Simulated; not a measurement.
## Run report: TlF, geometry relaxation (part 1 of 3)

System: TlF (2 atoms in the cell).
Method: DFT, PBEsol, plane waves, PAW, spin-polarised.

The structure derives from an entry of the Crystallography Open Database. Figures and captions count atoms from 1; the log counts them from 0 in places.

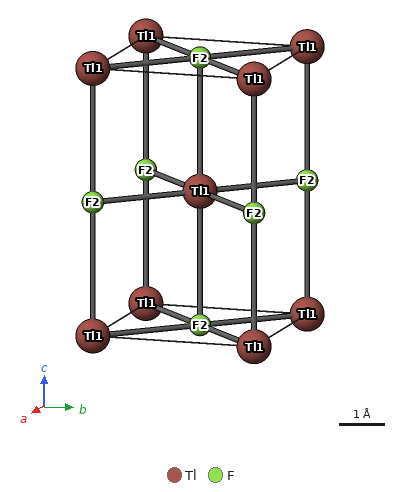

Figure 1. The input geometry (ball-and-stick view of the cell 2 times as large as that of the calculation, set on its symmetry axes, seen slightly off an axis; atoms are numbered from 1 in the order of the input).

**The input**
```yaml
crystal:
  lattice:
    - [-1.902, 1.902, 3.06]
    - [1.902, -1.902, 3.06]
    - [1.902, 1.902, -3.06]
  atoms:
    - { symbol: Tl, position: [0.0, 0.0, 0.0], spin: 2.0 }
    - { symbol: F, position: [0.5, 0.5, 0.0], spin: 0.5 }
kpoints:
  mp_grid: { grid: [10, 10, 10] }
scf:
  occupations: { method: fermi_dirac, width: 0.03 }
hamiltonian:
  xc: pbesol
  pseudopotentials: { kind: paw }
output:
  forces: true
  stress: true
  write_density: true
  write_potential: true
  elf: true
  volumetric_format: npy
relax:
  f_tol: 0.01
  max_steps: 30
  cell: { stress_tol: 0.05, fix: [volume] }
magnetization:
  spin_polarized: true
```

Launched with:
```bash
dft run input.yaml --threads 1 --pin off --max-ram 2048MiB --backend cpu --events-out ev --progress --plain --runs-dir out
```

**What the program printed**
```
Engine: dft, x86_64-unknown-linux-gnu
Pseudopotentials: kind: paw
Pseudopotential: Tl, paw, valence charge 13, recommended cutoff 420 eV (normal), Tl.paw
Pseudopotential: F, paw, valence charge 7, recommended cutoff 420 eV (normal), F.paw
Functional definition: PBEsol
  exchange = pbesol_x
  correlation = pbesol_c
Crystal: 2 atoms, lattice volume = 44.279 Å³
Basis set: ecut = 420 eV, 863 PW (Γ), exchange–correlation on 60×60×60 points (8 copies of the dense FFT grid, shifted against one another)
Bands: 16, of which v1, the nominal top of the filled ones, is band 10 counted from 1 (9 counted from 0)
Symmetry: 16 space group operations
Space group: I4/mmm (ITA 139), of the structure as read, at distance tolerance 3.5e-5 Å
Magnetic group: BNS 139.531 (UNI 1191), of the structure as read, at distance tolerance 3.5e-5 Å
k-points: 102 of 1000
Non-local potential: Tl, projectors of the file, l = 0: 2, l = 1: 2, l = 2: 2, l = 3: 1
Non-local potential: F, projectors of the file, l = 0: 2, l = 1: 2, l = 2: 1
PAW form: soft (Blöchl's): semilocal exchange-correlation on the pseudo side does not see the compensation charge
PAW frozen core: Tl, regenerated for the run's functional, and the local potential with it (the file was generated under x = pbe(κ = 0.804, μ = 0.2195149727645171), c = pbe(β = 0.06672455060314922))
PAW frozen core: F, regenerated for the run's functional, and the local potential with it (the file was generated under x = pbe(κ = 0.804, μ = 0.2195149727645171), c = pbe(β = 0.06672455060314922))
PAW one-centre angular grid: Tl, 590 points (default); XC on 64 Gauss nodes
PAW one-centre angular grid: F, 110 points (default); XC on 64 Gauss nodes
Initial density: superposition of atomic densities (chi_scale 0.1, normalization cell, long waves kept (reshape's long-wave potential 0.01 eV rms))
Starting moments: Σ|m| = 2.5 μB on 2 of 2 sites
Initial wavefunctions: pseudopotential atomic-orbital guess
Functional: x = pbesol(κ = 0.804, μ = 0.12345679012345678), c = pbesol(β = 0.046)
SCF iter   1: F=—  HF=-12100.751125 eV  |F-HF|=—  |Δ(HF+E_count)|=         —  Δρ=1.51e-1 (↑1.51e-1 ↓1.43e-1)  dr2=2.87e1  dr2_m=1.86e0  M=0.154 μB ∫|m|=0.186 μB  β_m=0.30  ethr=3.10e-3  ⟨swp⟩=6.1  Hψ=18502  notcnv=0
preconditioner: auto → Kerker (q_TF=auto, 2.390 Å⁻¹)  [metal: Δε(μ)=0.041 eV  Ē_g=17.750 eV  σ=0.030 eV  W_gap=0.33  n_scr=14 (ndim 8)  ℏωp=25.0 eV  f_vac=0.000  D(μ)=0.70/eV (n_scr^D=0)]
spin=Collinear: Kerker preconditioning applied to the charge; magnetization (m = ρ↑ − ρ↓) channel mixes plain (no charge-response kernel on spin).
SCF iter   2: F=—  HF=-12096.564427 eV  |F-HF|=—  |Δ(HF+E_count)|=    4.19e0  Δρ=6.33e-2 (↑4.00e-2 ↓6.33e-2)  dr2=1.09e0  dr2_m=9.88e-1  M=0.000 μB ∫|m|=0.093 μB  β_m=0.30  ethr=3.10e-3  ⟨swp⟩=3.3  Hψ=8499  notcnv=0  defer=332
preconditioner: auto → none  [insulator: Δε(μ)=1.017 eV  Ē_g=18.205 eV  σ=0.030 eV  W_gap=1.00  n_scr=14 (ndim 8)  ℏωp=25.0 eV  f_vac=0.000  D(μ)=0.00/eV (n_scr^D=0)  ε∞_Penn≈2.9]
SCF iter   3: F=—  HF=-12096.395390 eV  |F-HF|=—  |Δ(HF+E_count)|=   1.69e-1  Δρ=4.16e-2 (↑3.03e-2 ↓4.16e-2)  dr2=2.25e-1  dr2_m=4.94e-1  M=0.000 μB ∫|m|=0.070 μB  β_m=0.30  ethr=3.10e-3  ⟨swp⟩=2.9  Hψ=7345  notcnv=0  defer=349
SCF iter   4: F=—  HF=-12096.419416 eV  |F-HF|=—  |Δ(HF+E_count)|=   2.40e-2  Δρ=2.57e-2 (↑2.57e-2 ↓2.46e-2)  dr2=1.70e-2  dr2_m=2.48e-1  M=0.000 μB ∫|m|=0.053 μB  β_m=0.30  ethr=1.13e-3  ⟨swp⟩=2.6  Hψ=7178  notcnv=0  defer=349
SCF iter   5: F=—  HF=-12096.460232 eV  |F-HF|=—  |Δ(HF+E_count)|=   4.08e-2  Δρ=1.76e-2 (↑1.76e-2 ↓1.74e-2)  dr2=9.49e-4  dr2_m=1.24e-1  M=0.000 μB ∫|m|=0.041 μB  β_m=0.30  ethr=8.51e-5  ⟨swp⟩=2.0  Hψ=6123  notcnv=0  defer=349
Mixer restart at iter 5: flushing history
spin-set hold released at iteration 5 (site moments contracting): the magnetisation degrees of freedom join the quasi-Newton model from the next iteration; the mixer history was flushed
SCF iter   6: F=—  HF=-12096.478397 eV  |F-HF|=—  |Δ(HF+E_count)|=   1.82e-2  Δρ=1.24e-2 (↑1.24e-2 ↓1.24e-2)  dr2=2.95e-4  dr2_m=6.25e-2  M=0.000 μB ∫|m|=0.032 μB  β_m=0.65  ethr=4.74e-6  ⟨swp⟩=2.0  Hψ=4608  notcnv=0  defer=349
SCF iter   7: F=—  HF=-12096.498488 eV  |F-HF|=—  |Δ(HF+E_count)|=   2.01e-2  Δρ=2.89e-3 (↑2.89e-3 ↓1.81e-3)  dr2=7.08e-3  dr2_m=1.23e-4  M=0.000 μB ∫|m|=0.006 μB  β_m=0.47  ethr=1.48e-6  ⟨swp⟩=2.2  Hψ=5930  notcnv=0  defer=349
SCF iter   8: F=—  HF=-12096.496760 eV  |F-HF|=—  |Δ(HF+E_count)|=   1.73e-3  Δρ=5.73e-4 (↑4.49e-4 ↓5.73e-4)  dr2=7.05e-6  dr2_m=1.06e-4  M=0.000 μB ∫|m|=0.005 μB  β_m=0.74  ethr=1.48e-6  ⟨swp⟩=2.0  Hψ=5736  notcnv=0  defer=349
SCF iter   9: F=—  HF=-12096.496807 eV  |F-HF|=—  |Δ(HF+E_count)|=   4.68e-5  Δρ=2.45e-4 (↑2.45e-4 ↓2.39e-4)  dr2=3.19e-8  dr2_m=2.38e-5  M=0.000 μB ∫|m|=0.002 μB  β_m=0.87  ethr=3.52e-8  ⟨swp⟩=2.0  Hψ=5798  notcnv=0  defer=349
SCF iter  10: F=—  HF=-12096.496821 eV  |F-HF|=—  |Δ(HF+E_count)|=   1.35e-5  Δρ=5.56e-6 (↑4.30e-6 ↓5.56e-6)  dr2=2.84e-8  dr2_m=3.87e-9  M=0.000 μB ∫|m|=0.000 μB  β_m=0.86  ethr=1.59e-10  ⟨swp⟩=3.0  Hψ=6962  notcnv=0  defer=349
SCF iter  11: F=—  HF=-12096.496821 eV  |F-HF|=—  |Δ(HF+E_count)|=   1.39e-9  Δρ=3.06e-6 (↑3.06e-6 ↓2.36e-6)  dr2=1.11e-8  dr2_m=2.54e-10  M=0.000 μB ∫|m|=0.000 μB  β_m=0.74  ethr=1.42e-10  ⟨swp⟩=6.0  Hψ=14010  notcnv=0
SCF iter  12: F=—  HF=-12096.496821 eV  |F-HF|=—  |Δ(HF+E_count)|=   3.81e-9  Δρ=8.77e-7 (↑8.77e-7 ↓6.44e-7)  dr2=8.48e-10  dr2_m=2.58e-11  M=0.000 μB ∫|m|=0.000 μB  β_m=0.87  ethr=5.54e-11  ⟨swp⟩=5.9  Hψ=12699  notcnv=0
SCF iter  13: F=-12096.496821 eV  HF=-12096.496821 eV  |F-HF|=1.64e-11  |Δ(HF+E_count)|=  2.75e-10  Δρ=1.51e-7 (↑1.51e-7 ↓1.07e-7)  dr2=2.46e-11  dr2_m=8.45e-13  M=0.000 μB ∫|m|=0.000 μB  ethr=4.24e-12  ⟨swp⟩=5.0  Hψ=12019  notcnv=0
WARN: the starting moments were not kept: the SCF closed with an absolute magnetisation of 6.8e-7 μB, where they sum to 2.5 μB in size (2 sites). That is at most 0.1 of that sum. Measured as dr2_m measures the in/out step, that magnetisation stands 1.6e-13 eV from none, at or under the dr2_threshold of 1.0e-7 eV: it is no larger than a step whose dr2_m would equal this threshold. The system may hold no moment; this SCF shows only that its start led to no more than that. To try another start: raise the starting moments (crystal.atoms[].spin, magnetization.per_species, magnetization.initial_magnetization, or on a non-collinear deck that types none of these the spinor_matrix: blocks that start its atoms; where the total moment is fixed, keep their sum and leave initial_magnetization as it is; typed ones take the place of any that the run laid by itself, positive ones on a crystal's lanthanoids without a Hubbard term where scf.initial_density.shell_occupations: [] is typed) or, if the notice of its spin-set hold's release reads "site moments contracting" or "site moments show no strong build", lengthen the hold (scf.mixing.spin_hold: { on: { confirm: 4 } }). Each may lead to a state that holds a moment. A second SCF, from the converged charge density, with the starting moments and any scf.initial_density.shell_occupations laid on it anew, would have followed, and was not run: the deck does not ask for one (magnetization.retry_lost_moments is false, the default). To let it run, set magnetization.retry_lost_moments: true and run the deck again, where that key's refused combinations let it; where memory then withholds it, that run's warning says so.
SCF 1 converged in 13 iterations: F = -12096.496821 eV  dr2 = 2.46e-11
  greatest PAW one-centre occupation: 0.970 electrons in one spin orbital (limit 2), on the Tl atom at site 0 (counted from 0), in its partial waves of l = 2
relax step   1: F+E_penalty+E_count = -12096.49682067 eV  Δ(F+E_penalty+E_count) = +0.000e0 eV  max|allowed force component| = 1.242e-29 eV/Å  Δτ_max = 0.0000 Å  P = -0.449 GPa  Ω = 44.279 Å³  fix = [volume]  reactions: volume -0.449 GPa  (13 SCF iters, dr2 threshold 1.00e-7 eV, accepted)
Basis set: ecut = 420 eV, 901 PW (Γ), exchange–correlation on 60×60×60 points (8 copies of the dense FFT grid, shifted against one another)
Initial density: handed on by an earlier stage of this run
Starting moments: Σ|m| = 2.5 μB on 2 of 2 sites; this step starts from the density that it was given
Initial wavefunctions: those handed on with the density
iter 1 solved again at ethr=6.01e-6 eV; its pass at ethr=3.10e-3 eV (dr2=1.20e-3 eV) is discarded
SCF iter   1: F=—  HF=-12096.519595 eV  |F-HF|=—  |Δ(HF+E_count)|=         —  Δρ=2.49e-3 (↑2.17e-3 ↓2.49e-3)  dr2=1.30e-3  dr2_m=1.57e-3  M=0.000 μB ∫|m|=0.007 μB  β_m=0.30  ethr=6.01e-6  ⟨swp⟩=2.0  Hψ=25039  notcnv=0
preconditioner: auto → none  [insulator: Δε(μ)=1.961 eV  Ē_g=17.614 eV  σ=0.030 eV  W_gap=1.00  n_scr=14 (ndim 8)  ℏωp=25.0 eV  f_vac=0.035  D(μ)=0.00/eV (n_scr^D=0)  ε∞_Penn≈3.0]
SCF iter   2: F=—  HF=-12096.519948 eV  |F-HF|=—  |Δ(HF+E_count)|=   3.53e-4  Δρ=1.71e-3 (↑1.51e-3 ↓1.71e-3)  dr2=5.15e-4  dr2_m=7.96e-4  M=0.000 μB ∫|m|=0.005 μB  β_m=0.58  ethr=6.01e-6  ⟨swp⟩=1.1  Hψ=3449  notcnv=0
SCF iter   3: F=—  HF=-12096.520618 eV  |F-HF|=—  |Δ(HF+E_count)|=   6.69e-4  Δρ=8.12e-4 (↑8.12e-4 ↓8.06e-4)  dr2=7.46e-4  dr2_m=1.85e-5  M=0.000 μB ∫|m|=0.001 μB  β_m=0.44  ethr=2.57e-6  ⟨swp⟩=2.0  Hψ=5543  notcnv=0
SCF iter   4: F=—  HF=-12096.520455 eV  |F-HF|=—  |Δ(HF+E_count)|=   1.62e-4  Δρ=1.08e-4 (↑1.08e-4 ↓7.63e-5)  dr2=1.97e-6  dr2_m=2.25e-6  M=0.000 μB ∫|m|=0.001 μB  β_m=0.61  ethr=2.57e-6  ⟨swp⟩=2.0  Hψ=4785  notcnv=0
SCF iter   5: F=—  HF=-12096.520457 eV  |F-HF|=—  |Δ(HF+E_count)|=   1.73e-6  Δρ=2.66e-5 (↑2.66e-5 ↓2.33e-5)  dr2=3.25e-7  dr2_m=1.16e-7  M=0.000 μB ∫|m|=0.000 μB  β_m=0.65  ethr=9.86e-9  ⟨swp⟩=2.0  Hψ=5303  notcnv=0
iter 6 did not close the SCF: its close was put off for a magnetic moment that had not settled (scf_convergence_deferred on its scf_iter line)
SCF iter   6: F=-12096.520457 eV  HF=-12096.520457 eV  |F-HF|=4.88e-9  |Δ(HF+E_count)|=   1.26e-7  Δρ=6.76e-6 (↑4.84e-6 ↓6.76e-6)  dr2=1.56e-8  dr2_m=5.97e-9  M=0.000 μB ∫|m|=0.000 μB  β_m=0.67  ethr=1.00e-9  ⟨swp⟩=7.0  Hψ=15355  notcnv=0
iter 7 did not close the SCF: its close was put off for a magnetic moment that had not settled (scf_convergence_deferred on its scf_iter line)
SCF iter   7: F=-12096.520457 eV  HF=-12096.520457 eV  |F-HF|=1.13e-9  |Δ(HF+E_count)|=   4.75e-9  Δρ=1.94e-6 (↑1.41e-6 ↓1.94e-6)  dr2=2.43e-10  dr2_m=1.02e-9  M=0.000 μB ∫|m|=0.000 μB  β_m=0.79  ethr=7.81e-11  ⟨swp⟩=4.2  Hψ=15185  notcnv=0
SCF iter   8: F=-12096.520457 eV  HF=-12096.520457 eV  |F-HF|=1.27e-11  |Δ(HF+E_count)|=   1.45e-9  Δρ=3.09e-7 (↑3.09e-7 ↓1.92e-7)  dr2=6.17e-12  dr2_m=2.34e-11  M=0.000 μB ∫|m|=0.000 μB  ethr=1.21e-12  ⟨swp⟩=4.0  Hψ=14222  notcnv=0
the starting moments were not kept: the SCF closed with an absolute magnetisation of 2.1e-6 μB, where they sum to 2.5 μB in size (2 sites). That is at most 0.1 of that sum. Measured as dr2_m measures the in/out step, that magnetisation stands 2.9e-12 eV from none, at or under the dr2_threshold of 2.0e-7 eV: it is no larger than a step whose dr2_m would equal this threshold.
SCF 2 converged in 8 iterations: F = -12096.520457 eV  dr2 = 6.17e-12
  greatest PAW one-centre occupation: 0.969 electrons in one spin orbital (limit 2), on the Tl atom at site 0 (counted from 0), in its partial waves of l = 2
relax step   2: F+E_penalty+E_count = -12096.52045733 eV  Δ(F+E_penalty+E_count) = -2.364e-2 eV  max|allowed force component| = 3.787e-29 eV/Å  Δτ_max = 0.0000 Å  P = -1.235 GPa  Ω = 44.279 Å³  energy of the carried Pulay correction = -1.006e-4 eV  fix = [volume]  reactions: volume -1.235 GPa  (8 SCF iters, dr2 threshold 2.00e-7 eV, accepted)
Basis set: ecut = 420 eV, 885 PW (Γ), exchange–correlation on 60×60×60 points (8 copies of the dense FFT grid, shifted against one another)
iter 1 solved again at ethr=9.55e-6 eV; its pass at ethr=3.10e-3 eV (dr2=1.91e-3 eV) is discarded
```

Run time: the run behind this (2 atoms in its input) needed 32 s of wall time on one thread of Intel Xeon Platinum 8581C (Emerald Rapids), with a peak memory of 0.48 GiB. The host was shared, so the time is rough. The program was a development build.
